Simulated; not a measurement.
System: B₂W, space group P6/mmm (No. 191).

The given structure:
```yaml
crystal:
  lattice:
    - [3.02000, 0.00000, 0.00000]
    - [-1.51000, 2.61540, 0.00000]
    - [0.00000, 0.00000, 3.05000]
  atoms:
    - { symbol: W, position: [0.00000, 0.00000, 0.00000] }
    - { symbol: B, position: [0.66667, 0.33333, 0.50000] }
    - { symbol: B, position: [0.33333, 0.66667, 0.50000] }
```

Method: all-electron LAPW DFT, no spin polarisation; energies at scaled volumes of the given cell, shape and fractions fixed, counted from the fit's minimum, third-order Birch-Murnaghan fit. Level: LDA.

- k mesh: 10×10×9
- occupations: Fermi–Dirac
- smearing width: 0.05 eV
- potentials: all electron LAPW, scalar relativistic
- program settings: basis error eV/atom 0.002

Describe the result: the energy and pressure against volume. The volume takes the values 7.5483, 7.7089, 7.8695, 8.0301, 8.1907, 8.3513, 8.5119 Å³/atom.

A third-order Birch–Murnaghan fit gives V0 = 8.48 Å³/atom, B0 = 360 GPa and B′ = 4.0. The energy falls from 141 meV/atom at volume 7.5483 Å³/atom to 0 meV/atom at 8.5119 Å³/atom. The pressure falls from 53.21 GPa at volume 7.5483 Å³/atom to −1.17 GPa at 8.5119 Å³/atom, and changes sign near 8.49 Å³/atom.

| volume (Å³/atom) | energy (meV/atom) | pressure (GPa) |
| --- | --- | --- |
| 7.5483 | 141 | 53.21 |
| 7.7089 | 93 | 41.82 |
| 7.8695 | 57 | 31.49 |
| 8.0301 | 30 | 22.11 |
| 8.1907 | 12 | 13.60 |
| 8.3513 | 2 | 5.86 |
| 8.5119 | 0 | −1.17 |

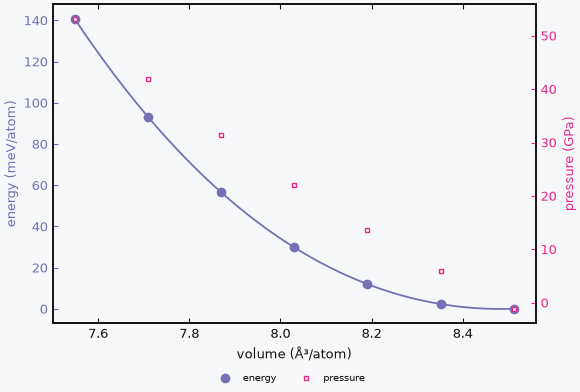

Note: the fit and the printed pressures don't fully agree, or the minimum lies near the end of the range; shape and atomic fractions are frozen while scaling, which makes layered, chain and framework solids too stiff.

Cost: a run of the LDA equation of state behind this (3 atoms in its input) took 2.2 min of wall time on 2 threads of Intel Xeon at 2.5 GHz (Skylake/Cascade Lake). The host was shared, and the program was a development build.
